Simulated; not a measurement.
# Lattice dynamics of ZrRh (Pm-3m)

Aim: the vibrations of ZrRh (Pm-3m), their spectra, and whether the structure is stable.

Main program and level: unnamed code; DFT PBEsol, scalar-relativistic, plane waves, PAW; PAW set soft_1.

## Step 1: The structure

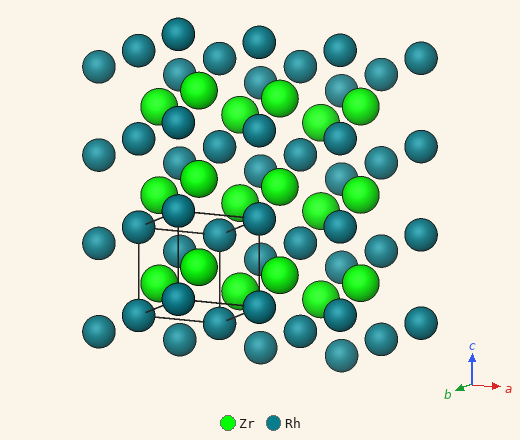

Start, viewed from a free direction; zirconium green, rhodium blue. 3×2×3 cells are drawn. Some periodic images of atoms are drawn too.

## Step 2: Relaxation

Harmonic phonons are second derivatives at a point where the forces vanish, and they are wanted at zero stress, so atoms and cell are relaxed first.

Input file input.yaml:

```yaml
crystal:
  lattice:
    - [3.255, 0.0, 0.0]
    - [0.0, 3.255, 0.0]
    - [0.0, 0.0, 3.255]
  atoms:
    - { symbol: Zr, position: [0.5, 0.5, 0.5] }
    - { symbol: Rh, position: [0.0, 0.0, 0.0] }
kpoints:
  mp_grid: { grid: [14, 14, 14] }
hamiltonian:
  xc: pbesol
  pseudopotentials: { kind: paw, paw: { folder: soft_1 }, xc_functional: pbe }
scf:
  occupations: { method: gaussian, width: 0.1 }
output:
  forces: true
  stress: true
  eigenvalues: true
relax:
  adjacent_minimum: "off"
  f_tol: 0.005
  max_steps: 80
  cell: { stress_tol: 0.05 }
```

On the command line:

```
dft run input.yaml --threads 4 --pin off --max-ram 10240MiB --backend cpu --events-out ev --progress --plain --runs-dir out
```

Numbers of over 12 decimals in the logs are rounded to 6 here.

Log:

```text
Engine: dft, aarch64-unknown-linux-gnu
Pseudopotentials: kind: paw
Pseudopotential: Zr, paw, valence charge 12, recommended cutoff 420 eV (normal), soft_1/Zr.paw
Pseudopotential: Rh, paw, valence charge 17, recommended cutoff 420 eV (normal), soft_1/Rh.paw
Functional definition: PBEsol
  exchange = pbesol_x
  correlation = pbesol_c
Crystal: 2 atoms, lattice volume = 34.487 Å³
Basis set: ecut = 420 eV, 691 PW (Γ), exchange–correlation on 48×48×48 points (8 copies of the dense FFT grid, shifted against one another)
Bands: 19, of which v1, the nominal top of the filled ones, is band 15 counted from 1 (14 counted from 0)
Symmetry: 48 space group operations
Space group: Pm-3m (ITA 221), of the structure as read, at distance tolerance 3.3e-5 Å
k-points: 120 of 2744
Non-local potential: Zr, projectors of the file, l = 0: 3, l = 1: 2, l = 2: 2, l = 3: 1
Non-local potential: Rh, projectors of the file, l = 0: 3, l = 1: 2, l = 2: 2, l = 3: 1
PAW form: soft (Blöchl's): semilocal exchange-correlation on the pseudo side does not see the compensation charge
PAW frozen core: Zr, regenerated for the run's functional, and the local potential with it (the file was generated under x = pbe(κ = 0.804, μ = 0.219515), c = pbe(β = 0.066725))
PAW frozen core: Rh, regenerated for the run's functional, and the local potential with it (the file was generated under x = pbe(κ = 0.804, μ = 0.219515), c = pbe(β = 0.066725))
PAW one-centre angular grid: Zr, 590 points (default); XC on 64 Gauss nodes
PAW one-centre angular grid: Rh, 590 points (default); XC on 64 Gauss nodes
Initial density: superposition of atomic densities (chi_scale 0.1, normalization cell, long waves kept (reshape's long-wave potential 0.00 eV rms))
Initial wavefunctions: pseudopotential atomic-orbital guess
Functional: x = pbesol(κ = 0.804, μ = 0.123457), c = pbesol(β = 0.046)
SCF iter   1: F=—  HF=-10474.910600 eV  |F-HF|=—  |Δ(HF+E_count)|=         —  Δρ=3.14e-1  dr2=5.79e1  ethr=3.10e-3  ⟨swp⟩=4.1  Hψ=9085  notcnv=0
preconditioner: auto → none  [metal: Δε(μ)=0.012 eV  Ē_g=4.863 eV  σ=0.100 eV  W_gap=0.07  n_scr=6 (ndim 8)  ℏωp=22.8 eV  f_vac=0.000  D(μ)=2.57/eV (n_scr^D=26)  sad-step TF]
SCF iter   2: F=—  HF=-10471.688215 eV  |F-HF|=—  |Δ(HF+E_count)|=    3.22e0  Δρ=2.20e-1  dr2=3.06e1  ethr=3.10e-3  ⟨swp⟩=2.1  Hψ=5240  notcnv=0  defer=48
SCF iter   3: F=—  HF=-10468.967668 eV  |F-HF|=—  |Δ(HF+E_count)|=    2.72e0  Δρ=3.49e-2  dr2=1.28e-1  ethr=3.10e-3  ⟨swp⟩=3.7  Hψ=5099  notcnv=0  defer=43
SCF iter   4: F=—  HF=-10468.948732 eV  |F-HF|=—  |Δ(HF+E_count)|=   1.89e-2  Δρ=6.29e-3  dr2=1.07e-2  ethr=4.40e-4  ⟨swp⟩=2.3  Hψ=3737  notcnv=0  defer=32
SCF iter   5: F=—  HF=-10468.947305 eV  |F-HF|=—  |Δ(HF+E_count)|=   1.43e-3  Δρ=2.72e-3  dr2=2.79e-3  ethr=3.67e-5  ⟨swp⟩=2.3  Hψ=3639  notcnv=0  defer=32
SCF iter   6: F=—  HF=-10468.946947 eV  |F-HF|=—  |Δ(HF+E_count)|=   3.58e-4  Δρ=4.63e-4  dr2=1.28e-4  ethr=9.61e-6  ⟨swp⟩=1.4  Hψ=2383  notcnv=0  defer=32
SCF iter   7: F=—  HF=-10468.946931 eV  |F-HF|=—  |Δ(HF+E_count)|=   1.61e-5  Δρ=6.88e-5  dr2=1.14e-6  ethr=4.41e-7  ⟨swp⟩=2.1  Hψ=2958  notcnv=0  defer=32
SCF iter   8: F=—  HF=-10468.946933 eV  |F-HF|=—  |Δ(HF+E_count)|=   2.38e-6  Δρ=1.47e-5  dr2=1.12e-7  ethr=3.45e-10  ⟨swp⟩=6.5  Hψ=10568  notcnv=0
SCF iter   9: F=-10468.946933 eV  HF=-10468.946933 eV  |F-HF|=1.46e-10  |Δ(HF+E_count)|=   1.35e-8  Δρ=9.54e-7  dr2=2.24e-10  ethr=3.45e-10  ⟨swp⟩=3.8  Hψ=6591  notcnv=0
SCF 1 converged in 9 iterations: F = -10468.946933 eV  dr2 = 2.24e-10
  greatest PAW one-centre occupation: 0.999 electrons in one spin orbital (limit 2), on the Rh atom at site 1 (counted from 0), in its partial waves of l = 0
relax step   1: F+E_penalty+E_count = -10468.94693329 eV  Δ(F+E_penalty+E_count) = +0.000e0 eV  max|allowed force component| = 5.601e-29 eV/Å  Δτ_max = 0.0000 Å  P = -0.191 GPa  Ω = 34.487 Å³  (9 SCF iters, dr2 threshold 1.00e-7 eV, accepted)
Crystal: 2 atoms, lattice volume = 34.369 Å³
Initial density: handed on by an earlier stage of this run
Initial wavefunctions: those handed on with the density
iter 1 solved again at ethr=2.19e-6 eV; its pass at ethr=3.10e-3 eV (dr2=6.35e-4 eV) is discarded
SCF iter   1: F=—  HF=-10468.946951 eV  |F-HF|=—  |Δ(HF+E_count)|=         —  Δρ=1.02e-3  dr2=6.65e-4  ethr=2.19e-6  ⟨swp⟩=1.0  Hψ=9657  notcnv=0
preconditioner: auto → none  [metal: Δε(μ)=0.013 eV  Ē_g=12.911 eV  σ=0.100 eV  W_gap=0.07  n_scr=6 (ndim 8)  ℏωp=27.6 eV  f_vac=0.000  D(μ)=2.55/eV (n_scr^D=26)]
SCF iter   2: F=—  HF=-10468.946883 eV  |F-HF|=—  |Δ(HF+E_count)|=   6.76e-5  Δρ=3.48e-4  dr2=8.67e-5  ethr=2.19e-6  ⟨swp⟩=1.0  Hψ=2280  notcnv=0
SCF iter   3: F=—  HF=-10468.946871 eV  |F-HF|=—  |Δ(HF+E_count)|=   1.17e-5  Δρ=7.89e-5  dr2=3.03e-6  ethr=2.99e-7  ⟨swp⟩=1.3  Hψ=2365  notcnv=0
iter 4 did not close the SCF: its close was put off for the readings that it lacked (scf_convergence_deferred on its scf_iter line)
SCF iter   4: F=-10468.946871 eV  HF=-10468.946871 eV  |F-HF|=2.42e-9  |Δ(HF+E_count)|=   2.59e-7  Δρ=1.55e-5  dr2=3.74e-8  ethr=1.04e-8  ⟨swp⟩=1.8  Hψ=2535  notcnv=0
iter 5 did not close the SCF: its close was put off for the readings that it lacked (scf_convergence_deferred on its scf_iter line)
SCF iter   5: F=-10468.946871 eV  HF=-10468.946871 eV  |F-HF|=7.28e-11  |Δ(HF+E_count)|=   5.55e-9  Δρ=1.28e-6  dr2=2.99e-10  ethr=1.29e-10  ⟨swp⟩=2.2  Hψ=3801  notcnv=0
SCF iter   6: F=-10468.946871 eV  HF=-10468.946871 eV  |F-HF|=3.64e-12  |Δ(HF+E_count)|=  1.09e-11  Δρ=2.49e-7  dr2=1.14e-11  ethr=1.03e-12  ⟨swp⟩=1.0  Hψ=6697  notcnv=0
SCF 2 converged in 6 iterations: F = -10468.946871 eV  dr2 = 1.14e-11
relax step   2: F+E_penalty+E_count = -10468.94687109 eV  Δ(F+E_penalty+E_count) = +6.220e-5 eV  max|allowed force component| = 4.207e-30 eV/Å  Δτ_max = 0.0000 Å  P = +0.426 GPa  Ω = 34.369 Å³  energy of the carried Pulay correction = +2.382e-5 eV  (6 SCF iters, dr2 threshold 9.09e-8 eV, rejected (line search))
Crystal: 2 atoms, lattice volume = 34.450 Å³
iter 1 solved again at ethr=1.03e-6 eV; its pass at ethr=3.10e-3 eV (dr2=3.00e-4 eV) is discarded
SCF iter   1: F=—  HF=-10468.946999 eV  |F-HF|=—  |Δ(HF+E_count)|=         —  Δρ=7.03e-4  dr2=3.19e-4  ethr=1.03e-6  ⟨swp⟩=1.0  Hψ=9649  notcnv=0
preconditioner: auto → none  [metal: Δε(μ)=0.012 eV  Ē_g=12.904 eV  σ=0.100 eV  W_gap=0.07  n_scr=6 (ndim 8)  ℏωp=27.6 eV  f_vac=0.000  D(μ)=2.58/eV (n_scr^D=26)]
SCF iter   2: F=—  HF=-10468.946967 eV  |F-HF|=—  |Δ(HF+E_count)|=   3.15e-5  Δρ=2.40e-4  dr2=4.13e-5  ethr=1.03e-6  ⟨swp⟩=1.0  Hψ=2280  notcnv=0
SCF iter   3: F=—  HF=-10468.946963 eV  |F-HF|=—  |Δ(HF+E_count)|=   4.18e-6  Δρ=5.45e-5  dr2=1.45e-6  ethr=1.43e-7  ⟨swp⟩=1.3  Hψ=2366  notcnv=0
SCF iter   4: F=—  HF=-10468.946963 eV  |F-HF|=—  |Δ(HF+E_count)|=   6.09e-7  Δρ=1.08e-5  dr2=1.83e-8  ethr=4.99e-9  ⟨swp⟩=1.8  Hψ=2568  notcnv=0
SCF iter   5: F=—  HF=-10468.946963 eV  |F-HF|=—  |Δ(HF+E_count)|=   2.24e-9  Δρ=8.99e-7  dr2=1.44e-10  ethr=6.30e-11  ⟨swp⟩=2.2  Hψ=3775  notcnv=0
SCF iter   6: F=-10468.946963 eV  HF=-10468.946963 eV  |F-HF|=3.64e-12  |Δ(HF+E_count)|=  1.46e-11  Δρ=1.76e-7  dr2=5.82e-12  ethr=1.00e-12  ⟨swp⟩=5.1  Hψ=9737  notcnv=0
SCF 3 converged in 6 iterations: F = -10468.946963 eV  dr2 = 5.82e-12
relax step   3: F+E_penalty+E_count = -10468.94696253 eV  Δ(F+E_penalty+E_count) = -2.924e-5 eV  max|allowed force component| = 2.761e-30 eV/Å  Δτ_max = 0.0000 Å  P = -0.001 GPa  Ω = 34.450 Å³  energy of the carried Pulay correction = +7.371e-6 eV  (6 SCF iters, accepted)
Initial wavefunctions: pseudopotential atomic-orbital guess (no wavefunctions were taken with the density)
iter 1 solved again at ethr=4.99e-8 eV; its pass at ethr=3.10e-3 eV (dr2=1.45e-5 eV) is discarded
SCF iter   1: F=—  HF=-10468.946952 eV  |F-HF|=—  |Δ(HF+E_count)|=         —  Δρ=1.55e-6  dr2=2.26e-10  ethr=4.99e-8  ⟨swp⟩=3.0  Hψ=15999  notcnv=0
eigensolver tolerance schedule: the retry pair's looser diagonalisation over-reported the residual by 64084.06 of it (diagonalisation noise at an unbounded share of the residual, at the tolerance the schedule requests for it); recorded, not acted on — ethr = c·dr2/N_el stays at c = 1.0e-1
preconditioner: auto → none  [metal: Δε(μ)=0.013 eV  Ē_g=12.903 eV  σ=0.100 eV  W_gap=0.07  n_scr=6 (ndim 8)  ℏωp=27.6 eV  f_vac=0.000  D(μ)=2.57/eV (n_scr^D=26)]
SCF iter   2: F=—  HF=-10468.946954 eV  |F-HF|=—  |Δ(HF+E_count)|=   1.75e-6  Δρ=7.58e-7  dr2=5.61e-11  ethr=1.00e-12  ⟨swp⟩=3.0  Hψ=5051  notcnv=0
iter 3 did not close the SCF: its close was put off for the readings that it lacked (scf_convergence_deferred on its scf_iter line)
SCF iter   3: F=-10468.946954 eV  HF=-10468.946954 eV  |F-HF|=3.64e-12  |Δ(HF+E_count)|=  1.64e-11  Δρ=3.50e-7  dr2=6.42e-12  ethr=1.00e-12  ⟨swp⟩=1.0  Hψ=2280  notcnv=0
iter 4 did not close the SCF: its close was put off for the readings that it lacked (scf_convergence_deferred on its scf_iter line)
SCF iter   4: F=-10468.946954 eV  HF=-10468.946954 eV  |F-HF|=3.64e-12  |Δ(HF+E_count)|=  3.64e-12  Δρ=3.89e-8  dr2=4.44e-13  ethr=1.00e-12  ⟨swp⟩=1.0  Hψ=2280  notcnv=0
iter 5 did not close the SCF: its close was put off for the readings that it lacked (scf_convergence_deferred on its scf_iter line)
SCF iter   5: F=-10468.946954 eV  HF=-10468.946954 eV  |F-HF|=0.00e0  |Δ(HF+E_count)|=  3.64e-12  Δρ=1.86e-8  dr2=1.08e-13  ethr=1.00e-12  ⟨swp⟩=1.0  Hψ=2280  notcnv=0
iter 6 did not close the SCF: its close was put off for the readings that it lacked (scf_convergence_deferred on its scf_iter line)
SCF iter   6: F=-10468.946954 eV  HF=-10468.946954 eV  |F-HF|=0.00e0  |Δ(HF+E_count)|=    0.00e0  Δρ=5.22e-9  dr2=6.31e-15  ethr=1.00e-12  ⟨swp⟩=1.0  Hψ=2280  notcnv=0
SCF iter   7: F=-10468.946954 eV  HF=-10468.946954 eV  |F-HF|=0.00e0  |Δ(HF+E_count)|=    0.00e0  Δρ=7.81e-10  dr2=1.07e-16  ethr=1.00e-12  ⟨swp⟩=2.0  Hψ=6482  notcnv=0
SCF 4 converged in 7 iterations: F = -10468.946954 eV  dr2 = 1.07e-16
relax step   4: F+E_penalty+E_count = -10468.94695393 eV  Δ(F+E_penalty+E_count) = +8.600e-6 eV  max|allowed force component| = 2.827e-30 eV/Å  Δτ_max = 0.0000 Å  P = -0.001 GPa  Ω = 34.450 Å³  stress off target by 6.89e-4 GPa  SCF on the basis re-selected at this cell (its energy is not comparable with the rows above)  (7 SCF iters)
basis re-selected at this cell: Δ(F+E_penalty+E_count) = +8.600e-6 eV, ΔP = +0.000 GPa vs the last step (what re-selecting the basis moved, of the pressure what is left beyond the Pulay correction that the steps carried, after the strain that the cell walked since its last selection, with what the two solves' SCF thresholds leave and, on support functions, any second-order correction that the steps lacked; it is no m [...]
SCF converged after 7 iterations
Free energy (F): -10468.946954 eV
Harris-Foulkes:  -10468.946954 eV  (|F-HF|=0.00e0)
Internal energy: -10468.934090 eV  (E = F + TS)
E sigma→0 (E₀):  -10468.940522 eV
Entropy (-TS):   -0.012864 eV (-6.432 meV/atom)
Fermi energy:    18.739654 eV
--- Per-component energies (eV) ---
  E_band       = -194.788101
  E_kinetic    = 856.372737
  E_local      = -2303.364630  (includes V_loc(G=0)·N_el)
  E_nonlocal   = 377.306656
  E_hartree    = 849.308469
  E_xc         = -355.536841
  E_vxc        = -436.683624  (∫ρ·V_xc dr)
  E_paw        = -6451.063139  (= ΣΔE_a)
  E_vpaw       = -387.036225  (= ΣTr[D̂ρ^β])
  E_aug_tail   = 0.000047  (compensation charges beyond the density's cutoff)
  E_ewald      = -3442.399311
  E_core_change = 0.441921  (= ΣΔE_core)
  E_smearing   = -0.012864  (= −TS)
  E_closure    = 0.000000  (closes the sum)
  Σ components = -10468.946954   (vs F -10468.946954, Δ=0.00e0)
--- Forces (eV/Å), atoms counted from 1 ---
  atom   1  Zr     0.00000000    -0.00000000    -0.00000000
  atom   2  Rh    -0.00000000     0.00000000     0.00000000
  max |Σ_I F_I| component: 5.00e-30 eV/Å
--- Stress (GPa, compression-positive) ---
       -0.000689      -0.000000       0.000000
       -0.000000      -0.000689       0.000000
        0.000000       0.000000      -0.000689
  P = ⅓ Tr σ = -0.0007 GPa (-0.007 kbar)
--- Band table (eV; the first three rows and the last of 120) ---
  k-point 0: bands = [... 11 lower, 16.3036, 16.3036, 16.3036, 19.8295, 19.8295, 23.0558, 23.0558, 23.0558]
  k-point 1: bands = [... 11 lower, 16.2942, 16.2942, 16.3271, 19.7294, 19.8686, 22.7127, 22.7127, 23.0012]
  k-point 2: bands = [... 11 lower, 16.2705, 16.2705, 16.3948, 19.4448, 19.9674, 21.9858, 21.9858, 22.8476]
  k-point 119: bands = [... 11 lower, 16.4465, 16.4465, 16.4465, 17.7427, 17.7427, 23.6624, 23.6624, 24.3636]
--- Relaxed structure (3 steps of the walk, 2 accepted, 1 SCFs on fresh bases) ---
  F+E_penalty+E_count = -10468.94695393 eV   max|allowed force component| = 2.827e-30 eV/Å   (the final SCF, on the basis selected at the relaxed cell)
  cell:  # Å, volume = 34.4503 Å³
    - [3.253850, 0, 0]
    - [0, 3.253850, 0.0]
    - [0, 0.0, 3.253850]
  atoms:
    - { symbol: Zr, position: [0.5, 0.5, 0.5] }
    - { symbol: Rh, position: [0, 0, 0] }
```

Elapsed: 5.1 s, on 4 threads of Arm Neoverse V1, shared host; peak memory 0.39 GiB.

Little changed from the start: no atom moved by 0.005 Å and no cell edge by 0.1 %.

Numbers from this step:

```yaml
pressure: -6.89e-4 GPa
volume_per_atom: 17.23 Å³
gap_on_the_k_mesh: 0 eV
```

In this step the volume went from 17.24 to 17.23 Å³/atom.

## Step 3: Tight relaxation

Phonons need a cell at rest on their own settings, so the relaxation is repeated with tight tolerances on forces and stress on the k mesh and occupations of the first response run.

input.yaml, the sections that differ from step 2:

```yaml
crystal:
  lattice:
    - [3.2538496972, 0.0, 0.0]
    - [0.0, 3.2538496972, 0.0]
    - [0.0, 0.0, 3.2538496972]
  atoms:
    - { symbol: Zr, position: [0.5, 0.5, 0.5] }
    - { symbol: Rh, position: [0.0, 0.0, 0.0] }
kpoints:
  mp_grid: { grid: [16, 16, 16] }
scf:
  occupations: { method: methfessel_paxton, width: 0.2 }
relax:
  adjacent_minimum: "off"
  f_tol: 0.001
  max_steps: 60
  cell: { stress_tol: 0.01 }
# hamiltonian, output: as in step 2
```

Log:

```text
[...]
Crystal: 2 atoms, lattice volume = 34.450 Å³
Basis set: ecut = 420 eV, 691 PW (Γ), exchange–correlation on 48×48×48 points (8 copies of the dense FFT grid, shifted against one another)
Bands: 19, of which v1, the nominal top of the filled ones, is band 15 counted from 1 (14 counted from 0)
Symmetry: 48 space group operations
[...]
k-points: 165 of 4096
[...]
k-point 164: bands = [... 11 lower, 16.4438, 16.4438, 16.4438, 17.7456, 17.7456, 23.6558, 23.6558, 24.3634]
--- Relaxed structure (3 steps of the walk, 2 accepted, 1 SCFs on fresh bases) ---
[...]
cell:  # Å, volume = 34.4529 Å³
    - [3.253934, 0.0, 0]
    - [0.0, 3.253934, 0.0]
    - [0, 0.0, 3.253934]
  atoms:
    - { symbol: Zr, position: [0.5, 0.5, 0.5] }
    - { symbol: Rh, position: [0, 0, 0] }
[key lines of the parts left out:]
SCF converged after 7 iterations
Free energy (F): -10468.945068 eV
Fermi energy:    18.724992 eV
P = ⅓ Tr σ = -0.0000 GPa (-0.000 kbar)
```

It took 6.6 s on 4 threads; peak memory 0.41 GiB; 25 s of CPU time.

Little changed from the start: no atom moved by 0.005 Å and no cell edge by 0.1 %.

This step gave:

```
pressure : -2.27e-5 GPa
```

The forces vanish by symmetry and the pressure is 0.000 GPa, within the tolerances set. The cell now holds 17.23 Å³/atom.

## Step 4: Modes at Γ

The zone centre comes first: it holds the modes that light can see, as far as symmetry allows. No field response is asked, since the mesh shows no gap.

input.yaml, the sections that differ from step 3:

```yaml
crystal:
  lattice:
    - [3.2539339008, 0.0, 0.0]
    - [0.0, 3.2539339008, 0.0]
    - [0.0, 0.0, 3.2539339008]
  atoms:
    - { symbol: Zr, position: [0.5, 0.5, 0.5] }
    - { symbol: Rh, position: [0.0, 0.0, 0.0] }
output:
  eigenvalues: true
phonons:
  method: dfpt
# kpoints, hamiltonian, scf: as in step 3
# relax: removed
```

Log:

```text
[...]
Crystal: 2 atoms, lattice volume = 34.453 Å³
Basis set: ecut = 420 eV, 691 PW (Γ), exchange–correlation on 48×48×48 points (8 copies of the dense FFT grid, shifted against one another)
Bands: 19, of which v1, the nominal top of the filled ones, is band 15 counted from 1 (14 counted from 0)
Symmetry: 48 space group operations
k-points: 405 of 4096 (irreducible under 8 space group operations, time reversal used)
[...]
SCF iter   1: F=—  HF=-10474.904605 eV  |F-HF|=—  |Δ(HF+E_count)|=         —  Δρ=3.15e-1  dr2=5.79e1  ethr=3.10e-3  ⟨swp⟩=4.1  Hψ=29866  notcnv=0
[...]
SCF iter  10: F=-10468.945068 eV  HF=-10468.945068 eV  |F-HF|=1.09e-11  |Δ(HF+E_count)|=  8.37e-11  S|Δr|=    0.00e0  Δρ=1.29e-7  dr2=7.61e-12  ethr=1.00e-12  ⟨swp⟩=4.0  Hψ=37930  notcnv=0
SCF 1 converged in 10 iterations: F = -10468.945068 eV  dr2 = 7.61e-12
[...]
DFPT response loops at Γ: preconditioner auto → Kerker (q_TF=auto, 2.651 Å⁻¹) (partly filled bands, converged f_vac=0.000); β = 1.00, the filter's whole step (`scf.mixing.beta` (0.50) is not read by the response loops under this deck's `scf.mixing.preconditioner`; to damp them name `kerker` or `kerker_dos`, under which they read `scf.mixing.beta`, and type it under 1.00, their step now; both keys bind the ground state too); Broyden in place of MSR1
SCF converged after 10 iterations
[...]
Free energy (F): -10468.945068 eV
[...]
Internal energy: -10468.942110 eV  (E = F + TS)
E sigma→0 (E₀):  -10468.944329 eV
Entropy (-TS):   -0.002958 eV (-1.479 meV/atom)
Fermi energy:    18.724992 eV
[...]
--- Band table (eV; the first three rows and the last of 405) ---
  k-point 0: bands = [... 11 lower, 16.3054, 16.3054, 16.3054, 19.8272, 19.8272, 23.0510, 23.0510, 23.0510]
  k-point 1: bands = [... 11 lower, 16.2982, 16.2982, 16.3235, 19.7503, 19.8574, 22.7816, 22.7816, 23.0090]
  k-point 2: bands = [... 11 lower, 16.2791, 16.2791, 16.3761, 19.5289, 19.9375, 22.1765, 22.1765, 22.8891]
  k-point 404: bands = [... 11 lower, 16.4438, 16.4438, 16.4438, 17.7456, 17.7456, 23.6558, 23.6558, 24.3634]
--- Phonons (Γ-DFPT): 2 representative perturbations + reference, on 405 of 4096 k-points (Σ response iterations 6) ---
  k mesh reduced under 8 symmetry operations, with k and −k counted as one. Each operation leaves every solved perturbation unchanged. A smaller set is not used because it would not reduce the number of displacements times k-points to solve
  ASR residual: 4.549e-5 → 0.000e0 eV/Å²; symmetrization residual: 2.911e-5 eV/Å²
  ASR residual per site (eV/Å²): 4.55e-5 3.15e-5
  Γ frequencies (cm⁻¹): 0.00 0.00 0.00 163.46 163.46 163.46
  non-analytic LO–TO correction: not included (Born effective charges unavailable; polar crystals: no LO–TO splitting at Γ)
```

Elapsed: 19 s, on 4 threads; peak memory 0.99 GiB; 70 s of CPU time.

This step gave:

```
sum-rule residual before enforcement                    : 4.55e-5 eV/Å²
point group                                             : m-3m
highest optical mode at the zone centre (no LO-TO term) : 163.5 cm⁻¹
lowest optical zone-centre mode                         : 163.5 cm⁻¹
```

Patterns of degenerate modes are one choice out of their space. Modes at Γ, with each element's share of the kinetic energy:

```
mode  frequency (cm⁻¹)  symmetry  Zr %  Rh %
   1               0.0  acoustic    47    53
   2               0.0  acoustic    47    53
   3               0.0  acoustic    47    53
   4             163.5       T1u    53    47
   5             163.5       T1u    53    47
   6             163.5       T1u    53    47
```

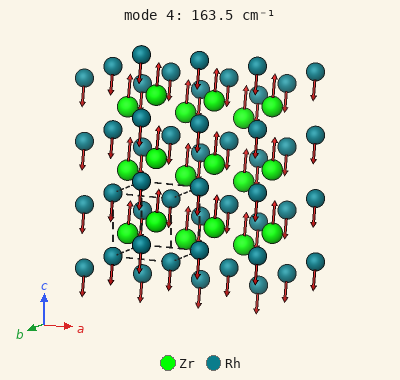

Displacement patterns of mode 4 at Γ; arrows are exaggerated. 3×2×3 cells are drawn. Some periodic images of atoms are drawn too.

Before it was imposed, the acoustic sum rule was missed by 4.5e-5 eV/Å². Small misses are needed for a sound result but don't prove that mesh and cutoff are converged. The lowest optical mode is real, 163 cm⁻¹.

(Continued in part 2 of 2.)

[Logs are printed without paths, hosts, clocks, repeated set-up lines and the standing remarks that a program may print on its own settings, such as how far it seeks lower states.]

[Hosts, paths, dates, database ids (printed as entryN), source tags and the programs' standing remarks are cut or masked in the printed files.]
